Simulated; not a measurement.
## GaN (P6_3mc): Cl_N, q = 0

Aim: the structure, spin and electronic states of Cl_N in GaN (P6_3mc) with charge 0. The model is a cell of 72 host atoms with 1 N taken out and 1 Cl put in.

Method: plane-wave PAW DFT, r2SCAN; relaxation and single points of a defect supercell.

### 1. Set-up

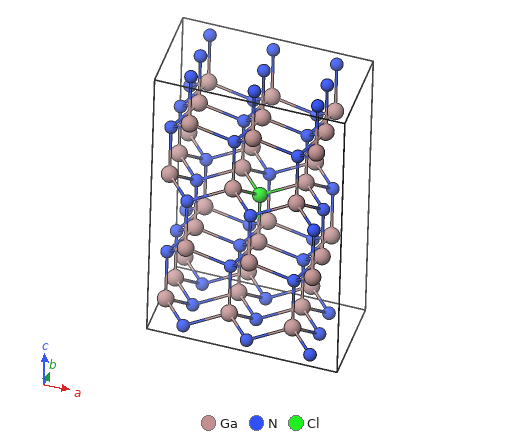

The starting structure, seen slightly off an axis (gallium pink, nitrogen blue, chlorine green). Some periodic images of atoms are drawn too.

The cell holds 72 atoms: 36 Ga, 35 N and 1 Cl. Its edges and angles: a = 9.550 Å, b = 9.550 Å, c = 10.368 Å, α = 90.0°, β = 90.0°, γ = 120.0°. It derives from GaN (space group P6_3mc). Nearest the centre at fractional (0.556, 0.444, 0.438): Cl35 at 0.00 Å, Ga26 at 1.95 Å, Ga58 at 1.95 Å, Ga34 at 1.95 Å, Ga33 at 1.95 Å, N28 at 3.18 Å, N32 at 3.18 Å, N60 at 3.18 Å.

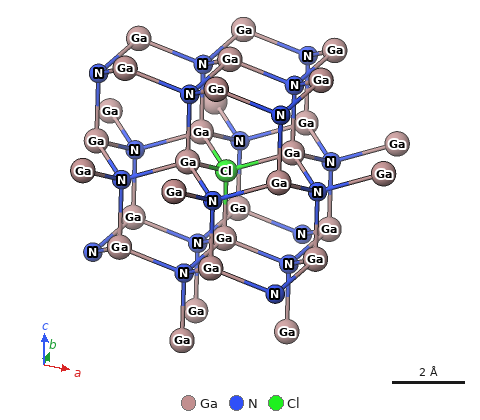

The atoms within 5 Å of the centre.

Coordinates:

```xyz
72
Lattice="9.5498 0.0000 0.0000 -4.7749 8.2704 0.0000 0.0000 0.0000 10.3677" Properties=species:S:1:pos:R:3 pbc="T T T"
Ga    1.5916    0.9189    2.5873
Ga    0.0000    1.8379    5.1792
N     1.5916    0.9189    4.5405
N     0.0000    1.8379    1.9486
Ga    1.5916    0.9189    7.7711
Ga    0.0000    1.8379   10.3630
N     1.5916    0.9189    9.7243
N     0.0000    1.8379    7.1324
Ga    0.0000    3.6757    2.5873
Ga   -1.5916    4.5947    5.1792
N     0.0000    3.6757    4.5405
N    -1.5916    4.5947    1.9486
Ga    0.0000    3.6757    7.7711
Ga   -1.5916    4.5947   10.3630
N     0.0000    3.6757    9.7243
N    -1.5916    4.5947    7.1324
Ga   -1.5916    6.4325    2.5873
Ga   -3.1833    7.3515    5.1792
N    -1.5916    6.4325    4.5405
N    -3.1833    7.3515    1.9486
Ga   -1.5916    6.4325    7.7711
Ga   -3.1833    7.3515   10.3630
N    -1.5916    6.4325    9.7243
N    -3.1833    7.3515    7.1324
Ga    4.7749    0.9189    2.5873
Ga    3.1833    1.8379    5.1792
N     4.7749    0.9189    4.5405
N     3.1833    1.8379    1.9486
Ga    4.7749    0.9189    7.7711
Ga    3.1833    1.8379   10.3630
N     4.7749    0.9189    9.7243
N     3.1833    1.8379    7.1324
Ga    3.1833    3.6757    2.5873
Ga    1.5916    4.5947    5.1792
Cl    3.1833    3.6757    4.5405
N     1.5916    4.5947    1.9486
Ga    3.1833    3.6757    7.7711
Ga    1.5916    4.5947   10.3630
N     3.1833    3.6757    9.7243
N     1.5916    4.5947    7.1324
Ga    1.5916    6.4325    2.5873
Ga    0.0000    7.3515    5.1792
N     1.5916    6.4325    4.5405
N     0.0000    7.3515    1.9486
Ga    1.5916    6.4325    7.7711
Ga    0.0000    7.3515   10.3630
N     1.5916    6.4325    9.7243
N     0.0000    7.3515    7.1324
Ga    7.9582    0.9189    2.5873
Ga    6.3665    1.8379    5.1792
N     7.9582    0.9189    4.5405
N     6.3665    1.8379    1.9486
Ga    7.9582    0.9189    7.7711
Ga    6.3665    1.8379   10.3630
N     7.9582    0.9189    9.7243
N     6.3665    1.8379    7.1324
Ga    6.3665    3.6757    2.5873
Ga    4.7749    4.5947    5.1792
N     6.3665    3.6757    4.5405
N     4.7749    4.5947    1.9486
Ga    6.3665    3.6757    7.7711
Ga    4.7749    4.5947   10.3630
N     6.3665    3.6757    9.7243
N     4.7749    4.5947    7.1324
Ga    4.7749    6.4325    2.5873
Ga    3.1833    7.3515    5.1792
N     4.7749    6.4325    4.5405
N     3.1833    7.3515    1.9486
Ga    4.7749    6.4325    7.7711
Ga    3.1833    7.3515   10.3630
N     4.7749    6.4325    9.7243
N     3.1833    7.3515    7.1324
```

Screening for the image-charge correction: ε∞ = (5.83, 5.83, 6.02), ε0 = (10.10, 10.10, 11.19), computed on the host (DFPT, PBEsol, on the r2SCAN cell), and a cell off the functional's own equilibrium shifts the ionic part.

The cell's shortest repeat is 9.5 Å.

### 2. Relaxation, r2SCAN

Random displacements of about 0.05 Å break the site symmetry at the start, so that the relaxation can reach a distorted minimum if there is one. Forces are taken at one point at (¼, ¼, ¼).

The input, q0.relax/input.yaml:

```yaml
crystal:
  lattice:
    - [3.18327254, 0.0, 0.0]
    - [-1.59163627, 2.75679489, 0.0]
    - [0.0, 0.0, 5.18383161]
  atoms:
    - { symbol: Ga, position: [0.66666667, 0.33333333, 0.49910624] }
    - { symbol: Ga, position: [0.33333333, 0.66666667, 0.99910624] }
    - { symbol: "N", position: [0.66666667, 0.33333333, 0.87589376] }
    - { symbol: "N", position: [0.33333333, 0.66666667, 0.37589376] }
  supercell: [3, 3, 2]
  defects: [{ substitution: { at: 34, symbol: Cl } }]
basis:
  ecutwfc: 500
  xc_grid: 2
hamiltonian:
  xc: r2scan
  pseudopotentials: { kind: paw, paw: { folder: soft_1 } }
kpoints:
  mp_grid: { grid: [1, 1, 1], shift: [0.25, 0.25, 0.25] }
scf:
  occupations: { method: fixed }
  max_iter: 60
output:
  forces: true
  charged_corrections: { epsilon: [5.83, 5.83, 6.02], static_epsilon: [10.1, 10.1, 11.19] }
relax:
  f_tol: 0.02
  max_steps: 80
  random_displacement: { amplitude: 0.05, seed: 6347 }
checkpoint:
  write: "../q0.relax.run"
  compress: false
  write_wavefunctions: true
  write_every: 100000
```

Command:

```bash
> dft run input.yaml --threads 4 --pin off --max-ram 15073MiB --backend cpu --events-out ev --progress --plain --runs-dir out
```

Numbers of over 12 decimals in the logs are rounded to 6 here.

What it wrote:

```text
[... repeated set-up lines and file paths are left out, and long positions are rounded to six places ...]
Engine: dft, x86_64-unknown-linux-gnu
Pseudopotentials: kind: paw
Pseudopotential: Ga, paw, valence charge 13, recommended cutoff 500 eV (meta_gga), soft_1/Ga.paw
Pseudopotential: N, paw, valence charge 5, recommended cutoff 500 eV (meta_gga), soft_1/N.paw
Pseudopotential: Cl, paw, valence charge 7, recommended cutoff 500 eV (meta_gga), soft_1/Cl.paw
Functional definition: r2SCAN
  parameter k0 = 0.174
  parameter k1 = 0.065
  parameter a1 = 4.9479
  exchange = r2scan_x(k0 = k0, k1 = k1, a1 = a1)
  correlation = r2scan_c
Crystal: 72 atoms, lattice volume = 818.845 Å³
Basis set: ecut = 500 eV, 20899 PW (Γ), exchange–correlation on 144×144×160 points (8 copies of the dense FFT grid, shifted against one another)
Bands: 397, of which v1, the nominal top of the filled ones, is band 325 counted from 1 (324 counted from 0)
Symmetry: 1 space group operations
k-points: 1
Non-local potential: Ga, projectors of the file, l = 0: 2, l = 1: 2, l = 2: 3, l = 3: 1
Non-local potential: N, projectors of the file, l = 0: 2, l = 1: 2, l = 2: 1
Non-local potential: Cl, projectors of the file, l = 0: 2, l = 1: 2, l = 2: 1
PAW form: soft (Blöchl's): semilocal exchange-correlation on the pseudo side does not see the compensation charge
PAW frozen core: Ga, regenerated for the run's functional (the file was generated under x = pbe(κ = 0.804, μ = 0.219515), c = pbe(β = 0.066725))
PAW frozen core: N, regenerated for the run's functional (the file was generated under x = pbe(κ = 0.804, μ = 0.219515), c = pbe(β = 0.066725))
PAW frozen core: Cl, regenerated for the run's functional (the file was generated under x = pbe(κ = 0.804, μ = 0.219515), c = pbe(β = 0.066725))
PAW one-centre angular grid: Ga, 590 points (default); XC on 160 Gauss nodes
PAW one-centre angular grid: N, 302 points (default); XC on 160 Gauss nodes
PAW one-centre angular grid: Cl, 302 points (default); XC on 160 Gauss nodes
Initial density: superposition of atomic densities (chi_scale 0.1, normalization cell, long waves kept (reshape's long-wave potential 0.13 eV rms))
Initial wavefunctions: pseudopotential atomic-orbital guess
Functional: x = r2scan, c = r2scan; τ floored in thin density (d = 2e-4 eV/Å³)
SCF iter   1: F=—  HF=-151059.216635 eV  |F-HF|=—  |Δ(HF+E_count)|=         —  Δρ=1.18e-1  dr2=1.09e2  dr2_τ=1.06e1  ethr=3.10e-3  ⟨swp⟩=4.0  Hψ=1060  notcnv=0  defer=69
preconditioner: auto → Resta (q_TF=auto, 2.625 Å⁻¹)  ε∞=4.4  [insulator: Δε(μ)=0.748 eV  Ē_g=17.938 eV  n_scr=236 (ndim 8)  ℏωp=33.1 eV  f_vac=0.000  ε∞_Penn≈4.4]
SCF iter   2: F=—  HF=-151035.676269 eV  |F-HF|=—  |Δ(HF+E_count)|=    2.35e1  Δρ=5.12e-2  dr2=1.50e1  dr2_τ=1.51e0  ethr=3.10e-3  ⟨swp⟩=4.0  Hψ=783  notcnv=0  defer=66
SCF iter   3: F=—  HF=-151035.990735 eV  |F-HF|=—  |Δ(HF+E_count)|=   3.14e-1  Δρ=1.84e-2  dr2=2.08e0  dr2_τ=1.42e-1  ethr=2.30e-3  ⟨swp⟩=5.0  Hψ=469  notcnv=0  defer=67
SCF iter   4: F=—  HF=-151035.897593 eV  |F-HF|=—  |Δ(HF+E_count)|=   9.31e-2  Δρ=4.60e-3  dr2=2.22e-1  dr2_τ=1.61e-2  ethr=3.21e-4  ⟨swp⟩=2.0  Hψ=763  notcnv=0  defer=69
SCF iter   5: F=—  HF=-151035.954383 eV  |F-HF|=—  |Δ(HF+E_count)|=   5.68e-2  Δρ=5.36e-3  dr2=5.83e-1  dr2_τ=1.34e-2  ethr=3.41e-5  ⟨swp⟩=4.0  Hψ=656  notcnv=0  defer=70  recentre
SCF iter   6: F=—  HF=-151035.960010 eV  |F-HF|=—  |Δ(HF+E_count)|=   5.63e-3  Δρ=2.74e-3  dr2=2.11e-1  dr2_τ=4.35e-3  ethr=3.41e-5  ⟨swp⟩=4.0  Hψ=666  notcnv=0  defer=70
SCF iter   7: F=—  HF=-151035.935541 eV  |F-HF|=—  |Δ(HF+E_count)|=   2.45e-2  Δρ=1.39e-3  dr2=5.22e-2  dr2_τ=8.52e-4  ethr=3.25e-5  ⟨swp⟩=4.0  Hψ=447  notcnv=0  defer=70
SCF iter   8: F=—  HF=-151035.930450 eV  |F-HF|=—  |Δ(HF+E_count)|=   5.09e-3  Δρ=4.90e-4  dr2=2.88e-3  dr2_τ=9.45e-5  ethr=8.02e-6  ⟨swp⟩=4.0  Hψ=449  notcnv=0  defer=70
SCF iter   9: F=—  HF=-151035.930741 eV  |F-HF|=—  |Δ(HF+E_count)|=   2.91e-4  Δρ=2.33e-4  dr2=1.28e-3  dr2_τ=2.54e-5  ethr=4.44e-7  ⟨swp⟩=2.0  Hψ=724  notcnv=0  defer=70
SCF iter  10: F=—  HF=-151035.930675 eV  |F-HF|=—  |Δ(HF+E_count)|=   6.57e-5  Δρ=8.85e-5  dr2=1.27e-4  dr2_τ=3.39e-6  ethr=1.97e-7  ⟨swp⟩=3.0  Hψ=661  notcnv=0  defer=70
SCF iter  11: F=—  HF=-151035.930672 eV  |F-HF|=—  |Δ(HF+E_count)|=   3.28e-6  Δρ=4.58e-5  dr2=2.78e-5  dr2_τ=1.65e-6  ethr=1.96e-8  ⟨swp⟩=2.0  Hψ=644  notcnv=0  defer=70
SCF iter  12: F=-151035.930666 eV  HF=-151035.930670 eV  |F-HF|=4.12e-6  |Δ(HF+E_count)|=   1.81e-6  Δρ=1.83e-5  dr2=5.78e-6  dr2_τ=6.43e-8  ethr=1.54e-9  ⟨swp⟩=5.0  Hψ=1334  notcnv=0
SCF 1 converged in 12 iterations: F = -151035.930666 eV  dr2 = 5.78e-6
  greatest PAW one-centre occupation: 0.994 electrons in one spin orbital (limit 2), on the Ga atom at site 57 (counted from 0), in its partial waves of l = 2
relax step   1: F+E_penalty+E_count = -151035.93066606 eV  Δ(F+E_penalty+E_count) = +0.000e0 eV  max|allowed force component| = 9.472e0 eV/Å  Δτ_max = 0.0000 Å  (12 SCF iters, dr2 threshold 1.00e-5 eV, accepted)
[... the SCF cycles and remarks between the steps are left out from here to the last step ...]
relax step   2: F+E_penalty+E_count = -151041.77651356 eV  Δ(F+E_penalty+E_count) = -5.846e0 eV  max|allowed force component| = 3.598e0 eV/Å  Δτ_max = 0.1949 Å  (6 SCF iters, dr2 threshold 1.00e-4 eV, accepted)
relax step   3: F+E_penalty+E_count = -151043.96761286 eV  Δ(F+E_penalty+E_count) = -2.191e0 eV  max|allowed force component| = 9.065e-1 eV/Å  Δτ_max = 0.2000 Å  (6 SCF iters, dr2 threshold 1.00e-4 eV, accepted)
relax step   4: F+E_penalty+E_count = -151044.14679734 eV  Δ(F+E_penalty+E_count) = -1.792e-1 eV  max|allowed force component| = 9.254e-2 eV/Å  Δτ_max = 0.0927 Å  (6 SCF iters, dr2 threshold 5.22e-5 eV, accepted)
relax step   5: F+E_penalty+E_count = -151044.14992704 eV  Δ(F+E_penalty+E_count) = -3.130e-3 eV  max|allowed force component| = 7.353e-2 eV/Å  Δτ_max = 0.0125 Å  (7 SCF iters, dr2 threshold 5.35e-7 eV, accepted)
relax step   6: F+E_penalty+E_count = -151044.15208005 eV  Δ(F+E_penalty+E_count) = -2.153e-3 eV  max|allowed force component| = 4.233e-2 eV/Å  Δτ_max = 0.0096 Å  (6 SCF iters, accepted)
relax step   7: F+E_penalty+E_count = -151044.15286044 eV  Δ(F+E_penalty+E_count) = -7.804e-4 eV  max|allowed force component| = 1.225e-2 eV/Å  Δτ_max = 0.0203 Å  (6 SCF iters, dr2 threshold 5.94e-7 eV, accepted)
iter 1 solved again at ethr=6.28e-11 eV; its pass at ethr=3.10e-3 eV (dr2=4.09e-7 eV) is discarded
SCF iter   1: F=—  HF=-151044.152861 eV  |F-HF|=—  |Δ(HF+E_count)|=         —  Δρ=7.00e-6  dr2=4.09e-7  dr2_τ=4.45e-8  ethr=6.28e-11  ⟨swp⟩=1.0  Hψ=1008  notcnv=0  defer=68
SCF iter   2: F=—  HF=-151044.152861 eV  |F-HF|=—  |Δ(HF+E_count)|=   7.59e-8  Δρ=3.34e-6  dr2=1.07e-7  dr2_τ=6.58e-9  ethr=6.28e-11  ⟨swp⟩=3.0  Hψ=664  notcnv=0  defer=68
SCF iter   3: F=-151044.152861 eV  HF=-151044.152861 eV  |F-HF|=2.20e-8  |Δ(HF+E_count)|=   3.77e-8  Δρ=2.14e-6  dr2=4.82e-8  dr2_τ=5.58e-10  ethr=1.54e-11  ⟨swp⟩=4.0  Hψ=1225  notcnv=0
SCF 8 converged in 3 iterations: F = -151044.152861 eV  dr2 = 4.82e-8
relax step   8: F+E_penalty+E_count = -151044.15286080 eV  Δ(F+E_penalty+E_count) = -3.538e-7 eV  max|allowed force component| = 1.226e-2 eV/Å  Δτ_max = 0.0000 Å  (3 SCF iters, accepted)
NSCF: frozen V_eff on 1 k-points
the band table was solved once a step of the walk had ended and its energy, with any forces and stress, was formed, with the checks that follow a solve (1513 applications of the Hamiltonian). They found nothing against the state; [...]
iter 1 solved again at ethr=7.41e-12 eV; its pass at ethr=3.10e-3 eV (dr2=4.81e-8 eV) is discarded
SCF iter   1: F=—  HF=-151044.152861 eV  |F-HF|=—  |Δ(HF+E_count)|=         —  Δρ=2.14e-6  dr2=4.81e-8  dr2_τ=5.58e-10  ethr=7.41e-12  ⟨swp⟩=1.0  Hψ=1103  notcnv=0
SCF iter   2: F=-151044.152861 eV  HF=-151044.152861 eV  |F-HF|=9.58e-9  |Δ(HF+E_count)|=   1.69e-8  Δρ=1.50e-6  dr2=2.40e-8  dr2_τ=2.61e-10  ethr=7.41e-12  ⟨swp⟩=3.0  Hψ=1051  notcnv=0
SCF 9 converged in 2 iterations: F = -151044.152861 eV  dr2 = 2.40e-8
NSCF: frozen V_eff on 1 k-points
the band table was solved once a step of the walk had ended and its energy, with any forces and stress, was formed, with the checks that follow a solve (1135 applications of the Hamiltonian). They found nothing against the state; [...]
SCF converged after 2 iterations
Free energy (F): -151044.152861 eV
Harris-Foulkes:  -151044.152861 eV  (|F-HF|=9.58e-9)
Internal energy: -151044.152861 eV  (E = F + TS)
E sigma→0 (E₀):  -151044.152861 eV
Fermi energy:    13.330690 eV
--- Per-component energies (eV) ---
  E_band       = -456.555443
  E_kinetic    = 8709.084895
  E_local      = -51257.670226  (includes V_loc(G=0)·N_el)
  E_nonlocal   = -1916.507008
  E_hartree    = 32532.779860
  E_xc         = -4229.246099
  E_vxc        = -5104.768095  (∫ρ·V_xc dr)
  E_paw        = -77613.843789  (= ΣΔE_a)
  E_vpaw       = -16229.785688  (= ΣTr[D̂ρ^β])
  E_aug_tail   = 0.000966  (compensation charges beyond the density's cutoff)
  E_vtau       = 277.530035  (kinetic-family band-sum trace: ∫τ·v_τ [+ j·A + Jᵃ·Aᵃ] dr)
  E_ewald      = -57244.069933
  E_core_change = -24.681527  (= ΣΔE_core)
  E_smearing   = -0.000000  (= −TS)
  E_closure    = 0.000000  (closes the sum)
  Σ components = -151044.152861   (vs F -151044.152861, Δ=0.00e0)
--- Forces (eV/Å), atoms counted from 1 ---
  atom   1  Ga     0.00275485     0.00277441     0.00324374
  atom   2  Ga     0.00164469     0.00610626    -0.00436727
  [... 23 atoms left out ...]
  atom  26  Ga     0.00139483    -0.00118525     0.00035246
  [... 1 atom left out ...]
  atom  28  N      0.00238859     0.00015036    -0.00220611
  [... 3 atoms left out ...]
  atom  32  N      0.00102499    -0.00438848     0.00145662
  atom  33  Ga    -0.00167707    -0.00064341     0.00154676
  atom  34  Ga    -0.00397996     0.00114309     0.01141244
  atom  35  Cl     0.00523955    -0.00079840    -0.00517260
  atom  36  N     -0.00252725     0.00059871    -0.00530682
  [... 21 atoms left out ...]
  atom  58  Ga    -0.00723119    -0.00469553    -0.00004233
  [... 1 atom left out ...]
  atom  60  N      0.00568001     0.00245835     0.00142438
  [... 3 atoms left out ...]
  atom  64  N      0.00473724     0.00400248    -0.00729841
  [... 8 atoms left out ...]
  max |Σ_I F_I| component: 1.53e-3 eV/Å
--- Band table (eV) ---
  k-point 0: bands = ["-8.5358", "-7.0451", "-6.8837", "-6.8506", [... 389 left out ...] "18.7321", "18.8120", "18.9435", "19.0296"]
--- Relaxed structure (8 steps of the walk, 8 accepted, 0 SCFs on fresh bases) ---
  F+E_penalty+E_count = -151044.15286080 eV   max|allowed force component| = 1.226e-2 eV/Å
  atoms:
    - { symbol: Ga, position: [0.220084, 0.109329, 0.247455] }
    - { symbol: Ga, position: [0.108521, 0.220206, 0.500889] }
    [... 23 atoms left out ...]
    - { symbol: Ga, position: [0.420961, 0.176585, 0.513283] }
    [... 1 atom left out ...]
    - { symbol: N, position: [0.441411, 0.216875, 0.184280] }
    [... 3 atoms left out ...]
    - { symbol: N, position: [0.442278, 0.219356, 0.692797] }
    - { symbol: Ga, position: [0.555226, 0.443732, 0.203295] }
    - { symbol: Ga, position: [0.418206, 0.579651, 0.513852] }
    - { symbol: Cl, position: [0.555396, 0.444730, 0.435554] }
    - { symbol: N, position: [0.441772, 0.557224, 0.183691] }
    [... 21 atoms left out ...]
    - { symbol: Ga, position: [0.824435, 0.578479, 0.513474] }
    [... 1 atom left out ...]
    - { symbol: N, position: [0.782139, 0.557540, 0.183960] }
    [... 3 atoms left out ...]
    - { symbol: N, position: [0.778893, 0.555828, 0.692578] }
    [... 8 atoms left out ...]
```

It took 2.6 min on 4 threads of Intel Xeon 6975P-C (Granite Rapids), shared host; peak memory 3 GiB.

The steps of the relaxation:

```
step  energy less that of the first step (eV)  largest force component (eV/Å)
   1                                   0.0000                          9.4716
   2                                  -5.8458                          3.5979
   3                                  -8.0369                          0.9065
   4                                  -8.2161                          0.0925
   5                                  -8.2193                          0.0735
   6                                  -8.2214                          0.0423
   7                                  -8.2222                          0.0123
   8                                  -8.2222                          0.0123
```

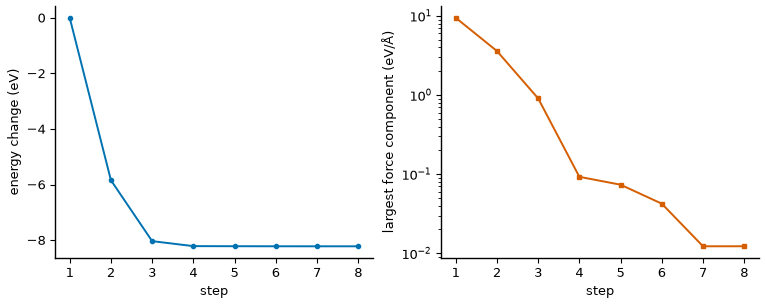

Energy and largest force along the relaxation.

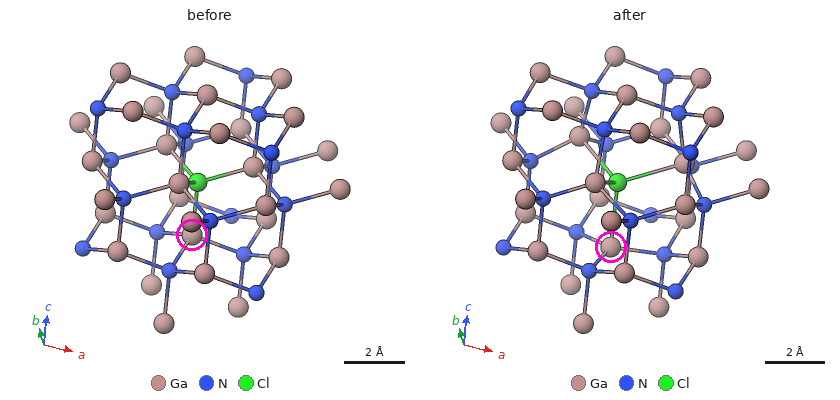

Before and after: the atoms that start within 5 Å of the centre. Ga33, which moves most, is ringed if it is among them.

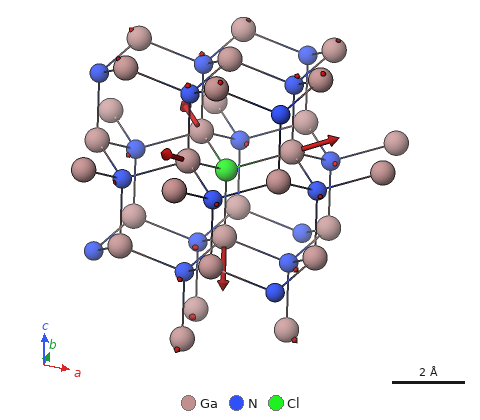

Displacements in the relaxation from the typed sites near the centre, exaggerated, the mean shift taken out; the longest in the cell stands for 0.48 Å.

The atoms that moved most (Å, from the sites as typed, ahead of the random displacement, the mean shift of all atoms taken out):

```
atom      dx      dy      dz  length
Ga33   0.003   0.000  -0.476   0.476
Ga34  -0.363   0.205   0.152   0.443
Ga58   0.339   0.195   0.148   0.418
Ga26  -0.003  -0.372   0.146   0.399
Ga62   0.040   0.023  -0.054   0.071
Ga38  -0.036   0.022  -0.056   0.070
Ga30   0.000  -0.044  -0.050   0.067
 N40  -0.018   0.006   0.055   0.058
```

The largest force component ends at 0.0123 eV/Å, within the tolerance of 0.02 eV/Å. The energy fell by 8.22 eV, counted from the randomly displaced start.

Neighbours of Cl35 at the end:

```
atom  distance (Å)
Ga26         2.360
Ga58         2.367
Ga34         2.392
Ga33         2.408
 N43         3.200
 N67         3.203
 N11         3.205
  N3         3.212
 N36         3.212
 N60         3.213
 N59         3.214
 N27         3.214
 N28         3.215
 N64         3.243
 N40         3.248
 N32         3.254
```

[end of part 1 of 2]

[Logs are printed without paths, hosts, clocks, repeated set-up lines and the standing remarks that a program may print on its own settings, such as how far it seeks lower states.]

[Hosts, paths, dates, database ids (printed as entryN), source tags and the programs' standing remarks are cut or masked in the printed files.]

[A defect's name tells the site on which it was built; relaxed atoms can leave that site.]

[For some hosts the program warned that the k-mesh of the response run may be too coarse for force constants and the static dielectric constant; such warnings are not shown here.]
